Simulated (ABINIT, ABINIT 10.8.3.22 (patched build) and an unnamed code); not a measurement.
# Do two plane-wave codes agree on LiF (P6_3mc)?

Wanted: a cross-check of GW on LiF (P6_3mc) between programs and kinds of potentials.

Calculated with ABINIT 10.8.3.22 (patched build) and the unnamed code; LDA and many-body steps on it, plane waves.

## 1. The starting structure

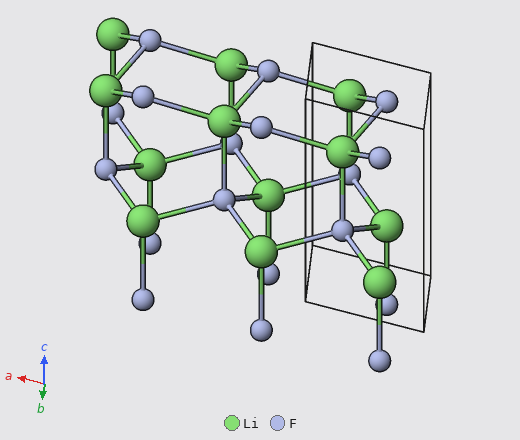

Start, viewed from a free direction; lithium green, fluorine light blue. 3×2×1 cells are drawn. Some periodic images of atoms are drawn too.

The cell and positions are those that the Materials Project relaxed with its own functionals (PBE, PBE+U or r2SCAN), kept fixed. This is not the form that LiF usually takes at ambient conditions.

## 2. Empty states on the mesh, 3×3×2 mesh, 79 bands

This step: ABINIT 10.8.3.22 (patched build); DFT, LDA, plane waves, norm-conserving pseudopotentials.

The sums over transitions need many empty states on a uniform mesh; this step solves for them.

File run.abi:

```
acell 3*1.0 Angstrom
rprim 
  3.060939817494 -0.000000000024 0.000000000000
  -1.530469908727 2.650851641417 0.000000000000
  0.000000000000 0.000000000000 4.807324570000
ntypat 2
znucl 3 9
natom 4
typat 1 1 2 2
xred 
  0.333333333333 0.666666666667 0.381154260000
  0.666666666667 0.333333333333 0.881154260000
  0.333333333333 0.666666666667 0.993843740000
  0.666666666667 0.333333333333 0.493843740000
pp_dirpath "pseudos"
pseudos "Li.upf, F.upf"
ecut 36
ngkpt 3 3 2
nshiftk 1
shiftk 0 0 0
kptopt 1
chksymbreak 0
iscf -2
irdden 1
istwfk *1
nband 79
nbdbuf 6
tolwfr 1e-09
nstep 60
prtvol 0
indata_prefix "in"
outdata_prefix "out"
tmpdata_prefix "tmp"
```

On the command line:

```bash
$ abinit run.abi > log
```

Numbers of over 12 decimals in the logs are rounded to 6 here.

Output:

```text
.Version 10.8.3.22 of ABINIT. v10.8.2 released Aug 2026.

 Symmetries : space group P6_3 m c (#186); Bravais hP (primitive hexag.)
[... echo of the input left out ...]
== DATASET  1 ==================================================================
-   mpi_nproc: 1, omp_nthreads: -1 (-1 if OMP is not activated)

--- !DatasetInfo
iteration_state: {dtset: 1, }
dimensions: {natom: 4, nkpt: 6, mband: 79, nsppol: 1, nspinor: 1, nspden: 1, mpw: 2730, }
cutoff_energies: {ecut:  36.0, pawecutdg:  -1.0, }
[...]
2.32264    2.41494    2.41925    2.41925    2.45998    2.53575    2.53575    2.58187
   2.58187    2.60987    2.62481    2.62481    2.72038    2.72332    2.73037    2.73037
   2.77628    2.77628    2.79832    2.79832    2.88181    2.88185    2.90037
 prteigrs : prtvol=0 or 1, do not print more k-points.

== END DATASET(S) ==============================================================
================================================================================

 -outvars: echo values of variables after computation  --------
            nband          79
             nkpt           6
          spgroup         186
 [... the other variables as echoed above ...]

 Calculation completed.
```

Wall time 34 s (1 MPI rank of Intel Xeon Platinum 8259CL at 2.50GHz (Skylake/Cascade Lake), shared host); peak memory 0.08 GiB.

This step gave:

```yaml
gap: 7.629 eV
k_of_the_valence_top: 0, 0, 0
k_of_the_conduction_bottom: 0, 0, 0
least_direct_gap: 7.629 eV
k_points_computed: 6
lowest_point_of_the_top_converged_band_above_the_valence_top: 76.2283 eV
```

On this mesh the gap is 7.629 eV.

The density comes from a self-consistent run that is not shown.

## 3. Screening, 3×3×2 mesh, 35 bands, screening to 114.3 eV

The RPA dielectric matrix is built and inverted for each q.

This step: RPA screening on LDA, plane waves, norm-conserving pseudopotentials.

Edit run.abi of step 2 so:

```diff
@@ -22,10 +22,11 @@
 chksymbreak 0
-iscf -2
-irdden 1
 istwfk *1
-nband 79
-nbdbuf 6
-tolwfr 1e-09
-nstep 60
-prtvol 0
+occopt 1
+irdwfk 1
+optdriver 3
+nband 35
+ecuteps 4.2
+inclvkb 2
+awtr 1
+symchi 1
 indata_prefix "in"
```

On the command line:

```bash
$ abinit run.abi > log
```

Output:

```text
.Version 10.8.3.22 of ABINIT. v10.8.2 released Aug 2026.

 Symmetries : space group P6_3 m c (#186); Bravais hP (primitive hexag.)
[... echo of the input left out ...]
== DATASET  1 ==================================================================
-   mpi_nproc: 1, omp_nthreads: -1 (-1 if OMP is not activated)

--- !DatasetInfo
iteration_state: {dtset: 1, }
dimensions: {natom: 4, nkpt: 6, mband: 35, nsppol: 1, nspinor: 1, nspden: 1, mpw: 2730, }
cutoff_energies: {ecut:  36.0, pawecutdg:  -1.0, }
electrons: {nelect:   2.00000000E+01, charge:   0.00000000E+00, occopt:   1.00000000E+00, tsmear:   1.00000000E-02, }

 SCREENING: Calculation of the susceptibility and dielectric matrices

 Based on a program developped by R.W. Godby, V. Olevano, G. Onida, and L. Reining.
 Incorporated in ABINIT by V. Olevano, G.-M. Rignanese, and M. Torrent.
.Using double precision arithmetic ; gwpc =  8

[... cell and pseudopotentials left out ...]
--------------------------------------------------------------------------------

 ==== K-mesh for the wavefunctions ====
 Number of points in the irreducible wedge :     6
[... list of points left out ...]
 Together with 12 symmetry operations and time-reversal symmetry
 yields    18 points in the full Brillouin Zone.

 ==== Q-mesh for the screening function ====
 Number of points in the irreducible wedge :     6
[... list of points left out ...]
 Together with 12 symmetry operations and time-reversal symmetry
 yields    18 points in the full Brillouin Zone.

 setmesh: FFT mesh size selected  =    20x   20x   36
          total number of points  =        14400

 vcoul_init : cutoff-mode = AUXILIARY_FUNCTION
 q-points for optical limit:   1
     1)      0.000010    0.000020    0.000030

- screening: taking advantage of time-reversal symmetry
- Maximum band index for partially occupied states nbvw = 10
- Remaining bands to be divided among processors   nbcw = 25
- Number of bands treated by each node ~25

 Number of electrons calculated from density =   20.0000; Expected =   20.0000
 average of density, n =  0.075978
 r_s =    1.4647
 omega_plasma =   26.5889 [eV]

 calculating chi0 at frequencies [eV] :
  1    0.000000E+00    0.000000E+00
  2    0.000000E+00    2.658891E+01

--------------------------------------------------------------------------------
  q-point number  1        q = ( 0.000000, 0.000000, 0.000000) [r.l.u.]
--------------------------------------------------------------------------------
[... chi0 elements left out ...]
 For q-point:  0.000010 0.000020 0.000030
  dielectric constant =   1.8577
  dielectric constant without local fields =   1.9371

  Average fulfillment of the sum rule on Im[epsilon] for q-point    1 :     32.74  [%]
[... wings left out ...]
  q-point number  2        q = ( 0.333333, 0.000000, 0.000000) [r.l.u.]
--------------------------------------------------------------------------------
[... chi0 elements left out ...]
  Average fulfillment of the sum rule on Im[epsilon] for q-point    2 :     40.65  [%]

 [... 4 further q-points ...]
```

It took 7.1 s on 1 MPI rank; peak memory 0.12 GiB.

This step gave:

* ε∞ with local fields, on this mesh, along the program's q direction: 1.858
* the same without local fields: 1.937
* plasma frequency: 26.59 eV
* plane waves in the screening matrix: 111

Local fields lower ε∞ by 4 %. On a Γ-centred mesh this coarse the value itself is usually too large, while a short band sum pulls it down.

## 4. ABINIT, norm-conserving, Godby-Needs plasmon pole

The self-energy is evaluated for the states that the input lists, and the levels follow from it, in one-shot runs by the linearised quasiparticle equation.

This step: G0W0 on LDA, plane waves, norm-conserving pseudopotentials.

Edit run.abi of step 3 so:

```diff
@@ -25,8 +25,15 @@
 irdwfk 1
-optdriver 3
+optdriver 4
 nband 35
+gwcalctyp 0
+ecutsigx 36
+symsigma 1
+nkptgw 1
+kptgw 
+  0.0000000000 0.0000000000 0.0000000000
+bdgw 
+  8 12
 ecuteps 4.2
-inclvkb 2
-awtr 1
-symchi 1
+irdscr 1
+ppmodel 1
 indata_prefix "in"
```

On the command line:

```bash
$ abinit run.abi > log
```

Output:

```text
.Version 10.8.3.22 of ABINIT. v10.8.2 released Aug 2026.

 Symmetries : space group P6_3 m c (#186); Bravais hP (primitive hexag.)
[... echo of the input left out ...]
== DATASET  1 ==================================================================
-   mpi_nproc: 1, omp_nthreads: -1 (-1 if OMP is not activated)

--- !DatasetInfo
iteration_state: {dtset: 1, }
dimensions: {natom: 4, nkpt: 6, mband: 35, nsppol: 1, nspinor: 1, nspden: 1, mpw: 2730, }
cutoff_energies: {ecut:  36.0, pawecutdg:  -1.0, }
electrons: {nelect:   2.00000000E+01, charge:   0.00000000E+00, occopt:   1.00000000E+00, tsmear:   1.00000000E-02, }

 SIGMA: Calculation of the GW corrections

 Based on a program developped by R.W. Godby, V. Olevano, G. Onida, and L. Reining.
 Incorporated in ABINIT by V. Olevano, G.-M. Rignanese, and M. Torrent.
.Using double precision arithmetic ; gwpc =  8

[... cell and pseudopotentials left out ...]
--------------------------------------------------------------------------------

 ==== K-mesh for the wavefunctions ====
 Number of points in the irreducible wedge :     6
[... list of points left out ...]
 Together with 12 symmetry operations and time-reversal symmetry
 yields    18 points in the full Brillouin Zone.

 ==== Q-mesh for screening function ====
 Number of points in the irreducible wedge :     6
[... list of points left out ...]
 Together with 12 symmetry operations and time-reversal symmetry
 yields    18 points in the full Brillouin Zone.

 vcoul_init : cutoff-mode = AUXILIARY_FUNCTION
 q-points for optical limit:   1
     1)      0.000010    0.000020    0.000030
 setmesh: FFT mesh size selected  =    27x   27x   50
          total number of points  =        36450

 Number of electrons calculated from density =   20.0000; Expected =   20.0000
 average of density, n =  0.075978
 r_s =    1.4647
 omega_plasma =   26.5889 [eV]

 === KS Band Gaps ===
  >>>> For spin  1
   Minimum direct gap =   7.6288 [eV], located at k-point      :   0.0000  0.0000  0.0000
   Fundamental gap    =   7.6288 [eV], Top of valence bands at :   0.0000  0.0000  0.0000
                                       Bottom of conduction at :   0.0000  0.0000  0.0000
 SIGMA fundamental parameters:
 PLASMON POLE MODEL  1
 number of plane-waves for SigmaX                 2719
 number of plane-waves for SigmaC and W            111
 number of plane-waves for wavefunctions          2719
 number of bands                                    35
 number of independent spin polarizations            1
 number of spinorial components                      1
 number of k-points in IBZ                           6
 number of q-points in IBZ                           6
 number of symmetry operations                      12
 number of k-points in BZ                           18
 number of q-points in BZ                           18
 number of frequencies for dSigma/dE                 9
 frequency step for dSigma/dE [eV]                0.25
 number of omega for Sigma on real axis              0
 max omega for Sigma on real axis  [eV]           0.00
 zcut for avoiding poles [eV]                     0.10

 EPSILON^-1 parameters (SCR file):
 dimension of the eps^-1 matrix on file            111
 dimension of the eps^-1 matrix used               111
 number of plane-waves for wavefunctions          2719
 number of bands                                    35
 number of q-points in IBZ                           6
 number of frequencies                               2
 number of real frequencies                          1
 number of imag frequencies                          1

 matrix elements of self-energy operator (all in [eV])

 Perturbative Calculation

--- !SelfEnergy_ee
iteration_state: {dtset: 1, }
kpoint     : [   0.000,    0.000,    0.000, ]
spin       : 1
KS_gap     :    7.629
QP_gap     :   12.226
Delta_QP_KS:    4.597
data: !SigmaeeData |
     Band     E0 <VxcDFT>   SigX SigC(E0)      Z dSigC/dE  Sig(E)    E-E0       E
        8  -2.904 -22.386 -30.091   4.774   0.826  -0.210 -24.809  -2.423  -5.326
        9  -2.904 -22.386 -30.091   4.774   0.826  -0.210 -24.809  -2.423  -5.326
       10  -2.751 -22.530 -30.170   4.807   0.826  -0.211 -24.870  -2.340  -5.091
       11   4.878  -9.847  -4.920  -2.420   0.900  -0.111  -7.591   2.257   7.134
       12   9.090 -12.247  -6.707  -2.269   0.885  -0.130  -9.352   2.894  11.984

== END DATASET(S) ==============================================================
================================================================================

 -outvars: echo values of variables after computation  --------
           etotal      0.0000000000E+00
            nband          35
             nkpt           6
          spgroup         186
 [... the other variables as echoed above ...]

 Calculation completed.
```

It took 3.3 s on 1 MPI rank; peak memory 0.12 GiB.

Numbers from this step:

```yaml
g0w0_gap_on_the_points_computed: 12.23 eV
starting_gap_on_the_mesh: 7.629 eV
k_of_the_valence_top: 0, 0, 0
k_of_the_conduction_bottom: 0, 0, 0
z_at_the_valence_top: 0.826
z_at_the_conduction_bottom: 0.9
least_direct_g0w0_gap_on_the_computed_points: 12.23 eV
```

The gap on the mesh goes from 7.63 eV to 12.23 eV, a correction of +4.60 eV.

## 5. Screening, 3×3×2 mesh, 35 bands, screening to 114.3 eV

This step: RPA screening on LDA, plane waves, norm-conserving pseudopotentials.

Edit run.abi of step 4 so:

```diff
@@ -25,15 +25,14 @@
 irdwfk 1
-optdriver 4
+optdriver 3
 nband 35
-gwcalctyp 0
-ecutsigx 36
-symsigma 1
-nkptgw 1
-kptgw 
-  0.0000000000 0.0000000000 0.0000000000
-bdgw 
-  8 12
 ecuteps 4.2
-irdscr 1
-ppmodel 1
+inclvkb 2
+awtr 1
+symchi 1
+gwcalctyp 2
+nfreqre 16
+freqremax 40 eV
+nfreqim 8
+spmeth 1
+nomegasf 120
 indata_prefix "in"
```

On the command line:

```bash
$ abinit run.abi > log
```

Output:

```text
.Version 10.8.3.22 of ABINIT. v10.8.2 released Aug 2026.

 Symmetries : space group P6_3 m c (#186); Bravais hP (primitive hexag.)
[... echo of the input left out ...]
== DATASET  1 ==================================================================
-   mpi_nproc: 1, omp_nthreads: -1 (-1 if OMP is not activated)

--- !DatasetInfo
iteration_state: {dtset: 1, }
dimensions: {natom: 4, nkpt: 6, mband: 35, nsppol: 1, nspinor: 1, nspden: 1, mpw: 2730, }
cutoff_energies: {ecut:  36.0, pawecutdg:  -1.0, }
electrons: {nelect:   2.00000000E+01, charge:   0.00000000E+00, occopt:   1.00000000E+00, tsmear:   1.00000000E-02, }

 SCREENING: Calculation of the susceptibility and dielectric matrices

 Based on a program developped by R.W. Godby, V. Olevano, G. Onida, and L. Reining.
 Incorporated in ABINIT by V. Olevano, G.-M. Rignanese, and M. Torrent.
.Using double precision arithmetic ; gwpc =  8

[... cell and pseudopotentials left out ...]
--------------------------------------------------------------------------------

 ==== K-mesh for the wavefunctions ====
 Number of points in the irreducible wedge :     6
[... list of points left out ...]
 Together with 12 symmetry operations and time-reversal symmetry
 yields    18 points in the full Brillouin Zone.

 ==== Q-mesh for the screening function ====
 Number of points in the irreducible wedge :     6
[... list of points left out ...]
 Together with 12 symmetry operations and time-reversal symmetry
 yields    18 points in the full Brillouin Zone.

 setmesh: FFT mesh size selected  =    20x   20x   36
          total number of points  =        14400

 vcoul_init : cutoff-mode = AUXILIARY_FUNCTION
 q-points for optical limit:   1
     1)      0.000010    0.000020    0.000030

- screening: taking advantage of time-reversal symmetry
- Maximum band index for partially occupied states nbvw = 10
- Remaining bands to be divided among processors   nbcw = 25
- Number of bands treated by each node ~25

 Number of electrons calculated from density =   20.0000; Expected =   20.0000
 average of density, n =  0.075978
 r_s =    1.4647
 omega_plasma =   26.5889 [eV]

 calculating chi0 at frequencies [eV] :
  1    0.000000E+00    0.000000E+00
  2    2.666667E+00    0.000000E+00
  3    5.333333E+00    0.000000E+00
[...]
23    0.000000E+00    6.771732E+01
 24    0.000000E+00    9.534672E+01

--------------------------------------------------------------------------------
  q-point number  1        q = ( 0.000000, 0.000000, 0.000000) [r.l.u.]
--------------------------------------------------------------------------------
[... chi0 elements left out ...]
  [... further frequencies ...]

 No. of calculated frequencies >  15, stop printing
 For q-point:  0.000010 0.000020 0.000030
  dielectric constant =   1.8583
  dielectric constant without local fields =   1.9378

  Average fulfillment of the sum rule on Im[epsilon] for q-point    1 :     32.74  [%]
[... wings left out ...]
  q-point number  2        q = ( 0.333333, 0.000000, 0.000000) [r.l.u.]
--------------------------------------------------------------------------------
[... chi0 elements left out ...]
  [... further frequencies ...]

 No. of calculated frequencies >  15, stop printing
  Average fulfillment of the sum rule on Im[epsilon] for q-point    2 :     40.65  [%]

 [... 4 further q-points ...]
```

Elapsed: 7.9 s, on 1 MPI rank; peak memory 0.15 GiB.

This step gave:

```
ε∞ with local fields, on this mesh, along the program's q direction : 1.858
the same without local fields                                       : 1.938
plasma frequency                                                    : 26.59 eV
plane waves in the screening matrix                                 : 111
```

[end of part 1 of 2]

[Paths, hosts, dates, memory and timing lines, banners, echoed tables and standing remarks are left out of the program output.]

[Logs are printed without paths, hosts, clocks, repeated set-up lines and the standing remarks that a program may print on its own settings, such as how far it seeks lower states.]

[Runs of the session that timed out or met a known fault of the program may be left out.]

[Hosts, paths, dates, database ids (printed as entryN), source tags and the programs' standing remarks are cut or masked in the printed files.]

[G0W0 gaps are taken among the corrected bands and points alone; a level outside them can change the order at an edge.]

[Where the unnamed code stands beside ABINIT at settings called matched, ABINIT's density can come from a denser mesh and the files from another edition; pairs whose starting gaps differed by over 0.03 eV were left out, so agreement reads better than it is.]
